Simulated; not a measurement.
# What goes wrong in a band-gap calculation: YVO4 (I4_1/amd)

A sound r2SCAN run on YVO4 (I4_1/amd) is set beside faulty ones.

Program: an electronic-structure code. Level of theory: DFT, r2SCAN, plane waves, PAW. Results are calculated unless marked as measured.

In doubt: too few empty bands were carried (step 3), so the values of those runs are not to be relied on.

### 1. Starting point

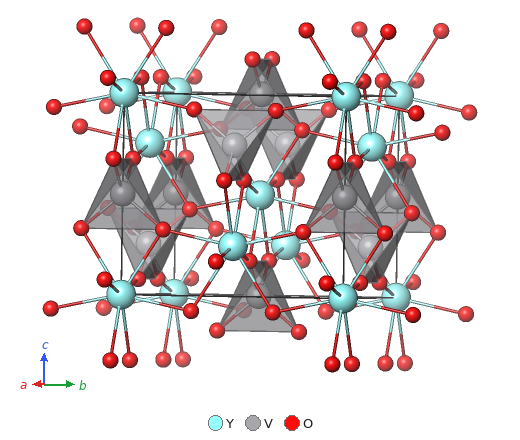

The starting structure, seen slightly off an axis (yttrium teal, vanadium grey, oxygen red). This picture shows the conventional cell, with its axes. Some periodic images of atoms are drawn too.

The cell and positions come from the Crystallography Open Database and are kept as given unless a step says otherwise. The default PAW set here is soft_2. Its files were made with PBE.

### 2. The sound run: r2SCAN bands

The cheap functional maps the bands first; the places of the edges decide which points the dearer methods must see.

input.yaml

```yaml
crystal:
  lattice:
    - [-3.55915, 3.55915, 3.14465]
    - [3.55915, -3.55915, 3.14465]
    - [3.55915, 3.55915, -3.14465]
  atoms:
    - { symbol: "Y", position: [0.75, 0.25, 0.5] }
    - { symbol: "Y", position: [0.0, 0.0, 0.0] }
    - { symbol: V, position: [0.5, 0.5, 0.0] }
    - { symbol: V, position: [0.25, 0.75, 0.5] }
    - { symbol: O, position: [0.51, 0.3258, 0.1842] }
    - { symbol: O, position: [0.0758, 0.3916, 0.3158] }
    - { symbol: O, position: [0.1416, 0.3258, 0.8158] }
    - { symbol: O, position: [0.0758, 0.76, 0.6842] }
    - { symbol: O, position: [0.24, 0.9242, 0.3158] }
    - { symbol: O, position: [0.6742, 0.49, 0.8158] }
    - { symbol: O, position: [0.6084, 0.9242, 0.6842] }
    - { symbol: O, position: [0.6742, 0.8584, 0.1842] }
kpoints:
  mp_grid: { grid: [6, 6, 6] }
  band_path:
    path:
      - [[0.0, 0.0, 0.0], [0.0, 0.0, 0.5], [-0.5, 0.5, 0.5], [0.0, 0.0, 0.0], [0.44516056, 0.44516056, -0.44516056]]
      - [[-0.44516056, 0.55483944, 0.44516056], [-0.5, 0.5, 0.5]]
      - [[0.0, 0.0, 0.5], [0.25, 0.25, 0.25], [0.0, 0.5, 0.0], [0.0, 0.0, 0.0]]
    npoints: 10
hamiltonian:
  xc: r2scan
scf:
  occupations: { method: fermi_dirac, width: 0.02 }
  n_extra_bands: 8
output:
  eigenvalues: true
  forces: true
  stress: true
  write_density: true
  write_potential: true
  elf: true
  volumetric_format: npy
```

Started as:

```console
dft run input.yaml --threads 3 --pin off --max-ram 92160MiB --backend cuda --events-out ev --progress --plain --runs-dir out --devices 1 --max-vram 13GiB
```

Numbers of over 12 decimals in the logs are rounded to 6 here.

Log:

```text
scf.n_extra_bands = 8 over 48 filled bands (N_el = 96.0): the run solves 56 bands
GPUs: using 1 of 1 available (devices: 1).
Engine: dft, x86_64-unknown-linux-gnu
Pseudopotentials: kind: paw
Pseudopotential: Y, paw, valence charge 11, recommended cutoff 500 eV (meta_gga), Y.paw
Pseudopotential: V, paw, valence charge 13, recommended cutoff 500 eV (meta_gga), V.paw
Pseudopotential: O, paw, valence charge 6, recommended cutoff 500 eV (meta_gga), O.paw
Functional definition: r2SCAN
  parameter k0 = 0.174
  parameter k1 = 0.065
  parameter a1 = 4.9479
  exchange = r2scan_x(k0 = k0, k1 = k1, a1 = a1)
  correlation = r2scan_c
device memory: the entry about to start is reckoned to put 4.4 GiB on a device that reports 51.6 GiB free (of which the cap on the GPU budget leaves the run 13.0 GiB)
GPU FFT provider: cuFFT
GPU libraries: cuBLAS 13.8.2, cuFFT 12.4.0, cuSOLVER 12.3.4
Crystal: 12 atoms, lattice volume = 159.340 Å³
Basis set: ecut = 500 eV, 4023 PW (Γ), exchange–correlation on 180×180×180 points (64 copies of the dense FFT grid, shifted against one another)
Bands: 56, of which v1, the nominal top of the filled ones, is band 48 counted from 1 (47 counted from 0)
Symmetry: 16 space group operations
Space group: I41/amd (ITA 141), of the structure as read, at distance tolerance 5.4e-5 Å
k-points: 30 of 216
Non-local potential: Y, projectors of the file, l = 0: 3, l = 1: 2, l = 2: 2, l = 3: 1
Non-local potential: V, projectors of the file, l = 0: 3, l = 1: 2, l = 2: 3, l = 3: 1
Non-local potential: O, projectors of the file, l = 0: 2, l = 1: 2, l = 2: 1
PAW form: soft (Blöchl's): semilocal exchange-correlation on the pseudo side does not see the compensation charge
PAW frozen core: Y, regenerated for the run's functional (the file was generated under x = pbe(κ = 0.804, μ = 0.219515), c = pbe(β = 0.066725))
PAW frozen core: V, regenerated for the run's functional (the file was generated under x = pbe(κ = 0.804, μ = 0.219515), c = pbe(β = 0.066725))
PAW frozen core: O, regenerated for the run's functional (the file was generated under x = pbe(κ = 0.804, μ = 0.219515), c = pbe(β = 0.066725))
PAW one-centre angular grid: Y, 590 points (default); XC on 160 Gauss nodes
PAW one-centre angular grid: V, 590 points (default); XC on 160 Gauss nodes
PAW one-centre angular grid: O, 302 points (default); XC on 160 Gauss nodes
Initial density: superposition of atomic densities (neutral atoms: chi_scale 0, normalization atom), corrected by the library's trained network
Initial wavefunctions: pseudopotential atomic-orbital guess
GPU buffer pool allocated for 91125 grid points (all kernels)
GPU transforms: local potential and band sums: pruned to the plane-wave sphere, on 45×45×45
[...]
SCF iter   7: F=—  HF=-18121.012257 eV  |F-HF|=—  |Δ(HF+E_count)|=   1.43e-4  Δρ=1.37e-4  dr2=3.85e-5  dr2_τ=4.48e-7  ethr=2.08e-7  ⟨swp⟩=2.0  Hψ=1750  notcnv=0  defer=113
SCF iter   8: F=—  HF=-18121.012423 eV  |F-HF|=—  |Δ(HF+E_count)|=   1.66e-4  Δρ=2.23e-5  dr2=1.06e-6  dr2_τ=1.11e-8  ethr=4.01e-8  ⟨swp⟩=2.0  Hψ=1844  notcnv=0  defer=113
SCF iter   9: F=-18121.012422 eV  HF=-18121.012423 eV  |F-HF|=5.06e-8  |Δ(HF+E_count)|=   1.04e-7  Δρ=5.39e-6  dr2=5.97e-8  dr2_τ=9.28e-10  ethr=1.04e-10  ⟨swp⟩=13.7  Hψ=11994  notcnv=0
SCF 1 converged in 9 iterations: F = -18121.012422 eV  dr2 = 5.97e-8
[...]
device memory: the entry about to start is reckoned to put 2.6 GiB on a device that reports 47.1 GiB free (of which the cap on the GPU budget leaves the run 13.0 GiB)
NSCF: frozen V_eff on 83 k-points
SCF converged after 9 iterations
Free energy (F): -18121.012422 eV
Harris-Foulkes:  -18121.012423 eV  (|F-HF|=5.06e-8)
Internal energy: -18121.012422 eV  (E = F + TS)
E sigma→0 (E₀):  -18121.012422 eV
Fermi energy:    7.579960 eV
--- Per-component energies (eV) ---
  E_band       = -943.819628
  E_kinetic    = 2693.330283
  E_local      = -7290.866394  (includes V_loc(G=0)·N_el)
  E_nonlocal   = 373.648211
  E_hartree    = 2816.216142
  E_xc         = -1180.358768
  E_vxc        = -1665.530746  (∫ρ·V_xc dr)
  E_paw        = -9198.304951  (= ΣΔE_a)
  E_vpaw       = -791.999824  (= ΣTr[D̂ρ^β])
  E_aug_tail   = 0.008727  (compensation charges beyond the density's cutoff)
  E_vtau       = 105.147717  (kinetic-family band-sum trace: ∫τ·v_τ [+ j·A + Jᵃ·Aᵃ] dr)
  E_ewald      = -6333.590677
  E_core_change = -1.094996  (= ΣΔE_core)
  E_smearing   = -0.000000  (= −TS)
  E_closure    = -0.000000  (closes the sum)
  Σ components = -18121.012422   (vs F -18121.012422, Δ=0.00e0)
--- Forces (eV/Å), atoms counted from 1 ---
  atom   1  Y      0.00000000    -0.00000000     0.00000000
  atom   2  Y      0.00000000    -0.00000000     0.00000000
  atom   3  V      0.00000000     0.00000000     0.00000000
  atom   4  V      0.00000000     0.00000000     0.00000000
  atom   5  O     -0.00000000    -0.08015367     0.09610009
  atom   6  O      0.08015367     0.00000000     0.09610009
  atom   7  O      0.00000000     0.08015367     0.09610009
  atom   8  O     -0.08015367     0.00000000     0.09610009
  atom   9  O     -0.00000000     0.08015367    -0.09610009
  atom  10  O      0.08015367     0.00000000    -0.09610009
  atom  11  O      0.00000000    -0.08015367    -0.09610009
  atom  12  O     -0.08015367    -0.00000000    -0.09610009
  max |Σ_I F_I| component: 4.16e-17 eV/Å
--- Stress (GPa, compression-positive) ---
        0.140123       0.000000       0.000000
        0.000000       0.140123      -0.000000
       -0.000000      -0.000000      -0.396257
  P = ⅓ Tr σ = -0.0387 GPa (-0.387 kbar)
--- Band table (eV; the first three rows and the last of 30) ---
  k-point 0: bands = [... 44 lower, 5.5094, 5.5160, 5.5160, 5.9044, 9.2256, 9.9473, 10.1501, 10.1658, ... 4 higher]
  k-point 1: bands = [... 44 lower, 5.4258, 5.4537, 5.5270, 5.8453, 9.3435, 9.9477, 10.1016, 10.2060, ... 4 higher]
  k-point 2: bands = [... 44 lower, 5.2235, 5.3145, 5.5170, 5.6862, 9.6393, 9.9591, 10.0084, 10.2298, ... 4 higher]
  k-point 29: bands = [... 44 lower, 5.0933, 5.0933, 5.3481, 5.3481, 9.9737, 9.9737, 10.2169, 10.2169, ... 4 higher]
```

Run time: 10 s. Hardware: 1 × NVIDIA H100 80GB HBM3 (shared by 6 runs) with 3 threads of AMD EPYC 7R13 (Zen 3), shared host; peak memory 1.3 GiB; 12 s of CPU time.

Reading the cycles: dr2 is the Hartree energy of the density residual (eV), the measure of convergence; HF is the Harris–Foulkes estimate of the energy, which meets the free energy F at convergence.

Numbers from this step:

* pressure: -0.03867 GPa
* filled bands: 48
* gap: 3.321 eV
* valence top at: k = (0.045, 0.045, -0.045)
* conduction bottom at: Γ
* least direct gap: 3.321 eV

The gap is indirect, with the least direct gap 0.000 eV higher.

### 3. Faulty input 1

input.yaml

```yaml
crystal:
  lattice:
    - [-6.7258186488, 6.7258186488, 5.9425271804]
    - [6.7258186488, -6.7258186488, 5.9425271804]
    - [6.7258186488, 6.7258186488, -5.9425271804]
  atoms:
    - { symbol: "Y", position: [0.75, 0.25, 0.5] }
    - { symbol: "Y", position: [0.0, 0.0, 0.0] }
    - { symbol: V, position: [0.5, 0.5, 0.0] }
    - { symbol: V, position: [0.25, 0.75, 0.5] }
    - { symbol: O, position: [0.51, 0.3258, 0.1842] }
    - { symbol: O, position: [0.0758, 0.3916, 0.3158] }
    - { symbol: O, position: [0.1416, 0.3258, 0.8158] }
    - { symbol: O, position: [0.0758, 0.76, 0.6842] }
    - { symbol: O, position: [0.24, 0.9242, 0.3158] }
    - { symbol: O, position: [0.6742, 0.49, 0.8158] }
    - { symbol: O, position: [0.6084, 0.9242, 0.6842] }
    - { symbol: O, position: [0.6742, 0.8584, 0.1842] }
kpoints:
  mp_grid: { grid: [2, 2, 2] }
hamiltonian:
  xc: r2scan
scf:
  occupations: { method: fermi_dirac, width: 0.1 }
  n_extra_bands: 8
  max_iter: 50
output:
  eigenvalues: true
  forces: true
  stress: true
```

Log:

```text
[...]
GPUs: using 1 of 1 available (devices: 1).
[...]
concurrent solve slots: 2 of 3 are kept, ahead of what memory takes: no pass of the eigensolver takes more rounds on 2
[...]
GPU FFT provider: cuFFT
GPU libraries: cuBLAS 13.8.2, cuFFT 12.4.0, cuSOLVER 12.3.4
Crystal: 12 atoms, lattice volume = 1075.280 Å³
Basis set: ecut = 500 eV, 27377 PW (Γ), exchange–correlation on 360×360×360 points (64 copies of the dense FFT grid, shifted against one another)
Bands: 56, of which v1, the nominal top of the filled ones, is band 48 counted from 1 (47 counted from 0)
Symmetry: 16 space group operations
[...]
k-points: 4 of 8
[...]
GPU buffer pool allocated for 729000 grid points (all kernels)
GPU transforms: local potential: pruned to the plane-wave sphere, on 81×81×81; band sums: pruned to the plane-wave sphere, on 90×90×90
[...]
SCF iter   1: F=—  HF=-18042.088105 eV  |F-HF|=—  |Δ(HF+E_count)|=         —  Δρ=3.11e-2  dr2=3.53e1  dr2_τ=5.79e-1  ethr=1.77e-3  ⟨swp⟩=4.2  Hψ=725  notcnv=0
[...]
SCF iter  39: F=-18038.722954 eV  HF=-18038.722954 eV  |F-HF|=1.35e-8  |Δ(HF+E_count)|=   4.94e-8  Δρ=1.73e-6  dr2=3.36e-8  dr2_τ=1.14e-9  ethr=1.04e-10  ⟨swp⟩=32.2  Hψ=2895  notcnv=0
WARN: the bands leave out some 2.294e-1 electrons a cell, over the threshold 1e-3 (by scf.eigensolver.empty_state_threshold): the first level above them, at -3.1670 eV, would hold 9.120e-2 of 2 at k-index 3, k = (-0.5000, -0.5000, -0.5000) — raise scf.n_extra_bands (try 65 bands in all)
SCF 1 converged in 39 iterations: F = -18038.722954 eV  dr2 = 3.36e-8
[...]
SCF converged after 39 iterations
Free energy (F): -18038.722954 eV
[...]
Internal energy: -18036.834502 eV  (E = F + TS)
E sigma→0 (E₀):  -18037.778728 eV
Entropy (-TS):   -1.888452 eV (-157.371 meV/atom)
Fermi energy:    -3.471133 eV
[...]
--- Forces (eV/Å), atoms counted from 1 ---
  atom   1  Y     -0.00000000     0.00000000    -0.00000000
  atom   2  Y      0.00000000     0.00000000     0.00000000
  atom   3  V     -0.00000000     0.00000000     0.00000000
  atom   4  V      0.00000000     0.00000000    -0.00000000
  atom   5  O     -0.00000000    -0.94912715     0.57708310
  atom   6  O      0.94912715     0.00000000     0.57708310
  atom   7  O     -0.00000000     0.94912715     0.57708310
  atom   8  O     -0.94912715     0.00000000     0.57708310
  atom   9  O      0.00000000     0.94912715    -0.57708310
  atom  10  O      0.94912715     0.00000000    -0.57708310
  atom  11  O      0.00000000    -0.94912715    -0.57708310
  atom  12  O     -0.94912715     0.00000000    -0.57708310
  max |Σ_I F_I| component: 1.11e-16 eV/Å
--- Stress (GPa, compression-positive) ---
       -3.846808       0.000000      -0.000000
        0.000000      -3.846808       0.000000
       -0.000000      -0.000000      -4.506753
  P = ⅓ Tr σ = -4.0668 GPa (-40.668 kbar)
--- Band table (eV) ---
  k-point 0: bands = [... 44 lower, -3.5967, -3.5967, -3.5751, -3.5626, -3.4998, -3.4576, -3.4454, -3.4248, ... 4 higher]
  k-point 1: bands = [... 44 lower, -3.6043, -3.6043, -3.5735, -3.5735, -3.4732, -3.4732, -3.4287, -3.4287, ... 4 higher]
  k-point 2: bands = [... 44 lower, -3.6118, -3.6116, -3.5830, -3.5670, -3.4486, -3.4485, -3.4328, -3.4270, ... 4 higher]
  k-point 3: bands = [... 44 lower, -3.6071, -3.6071, -3.5915, -3.5915, -3.4748, -3.4748, -3.4256, -3.4256, ... 4 higher]
```

Wall time 9.7 s (1 × NVIDIA H100 80GB HBM3 (shared by 6 runs) with 3 threads); peak memory 1.5 GiB.

It printed:

| Item | Value |
| --- | --- |
| Fermi energy | -3.471 eV |
| pressure | -4.067 GPa |
| gap | 0.06278 eV |
| least direct gap | 0.06278 eV |

What is the fault?

The run ended normally, though the input holds a fault or crude settings.

The fault: lattice typed in bohr. The numbers were read as ångström, so the cell is 1.89 times too long in every direction and the atoms are nearly free. The gap by band count reads 0.06 eV against 3.32 eV.

### 4. Faulty input 2

Changes to input.yaml since step 3:

```diff
@@ -2,5 +2,5 @@
   lattice:
-    - [-6.7258186488, 6.7258186488, 5.9425271804]
-    - [6.7258186488, -6.7258186488, 5.9425271804]
-    - [6.7258186488, 6.7258186488, -5.9425271804]
+    - [-3.55915, 3.55915, 3.14465]
+    - [3.55915, -3.55915, 3.14465]
+    - [3.55915, 3.55915, -3.14465]
   atoms:
@@ -19,9 +19,8 @@
 kpoints:
-  mp_grid: { grid: [2, 2, 2] }
+  mp_grid: { grid: [6, 6, 6] }
 hamiltonian:
-  xc: r2scan
+  xc: hse
 scf:
-  occupations: { method: fermi_dirac, width: 0.1 }
+  occupations: { method: fixed }
   n_extra_bands: 8
-  max_iter: 50
 output:
```

Started as:

```console
dft run input.yaml --threads 3 --pin off --max-ram 92160MiB --backend cpu --events-out ev --progress --plain --runs-dir out
```

Log:

```text
Error: YAML parse error: error: line 22 column 7: hamiltonian.xc: unknown variant `hse`, expected one of `lda`, `lda-pw`, `pw92`, `pbe`, `pbesol`, `rpbe`, `revpbe`, `blyp`, `pbe0`, `revpbe0`, `b3lyp`, `b3lyp5`, `hse06`, `wpbeh`, `hiss`, `lc_wpbe`, `cam_b3lyp`, `hf`, `r2scan`, `r2scanh`, `r2scan0`, `r2scan50`
  --> <input>:22:7
   |
20 |   mp_grid: { grid: [6, 6, 6] }
21 | hamiltonian:
22 |   xc: hse
   |       ^ hamiltonian.xc: unknown variant `hse`, expected one of `lda`, `lda-pw`, `pw92`, `pbe`, `pbesol`, `rpbe`, `revpbe`, `blyp`, `pbe0`, `revpbe0`, `b3lyp`, `b3lyp5`, `hse06`, `wpbeh`, `hiss`, `lc_wpbe`, `cam_b3lyp`, `hf`, `r2scan`, `r2scanh`, `r2scan0`, `r2scan50`
23 | scf:
24 |   occupations: { method: fixed }
   |
```

Elapsed: 0.04 s, on 3 threads; peak memory 0.027 GiB.

Q: What is wrong here?

The run ended with an error.

The program's message: “Error: YAML parse error: error: line 22 column 7: hamiltonian.xc: unknown variant `hse`, expected one of `lda`, `lda-pw`, `pw92`, `pbe`, `pbesol`, `rpbe`, `revpbe`, `blyp`, `pbe0`, `revpbe0`, `b3lyp`, …”

The fault: a key or word of another program. The word belongs to another program; here the wavefunction cutoff is basis.ecutwfc, the mesh kpoints.mp_grid and the screened hybrid hse06.

(Continued in part 2 of 2.)

[Paths, hosts, dates, memory and timing lines, banners, echoed tables and standing remarks are left out of the program output.]

[Logs are printed without paths, hosts, clocks, repeated set-up lines and the standing remarks that a program may print on its own settings, such as how far it seeks lower states.]

[Runs of the session that timed out or met a known fault of the program may be left out.]

[Cells called generated may have been cut or substituted from an entry of the Crystallography Open Database or the Materials Project.]

[Hosts, paths, dates, database ids (printed as entryN), source tags and the programs' standing remarks are cut or masked in the printed files.]
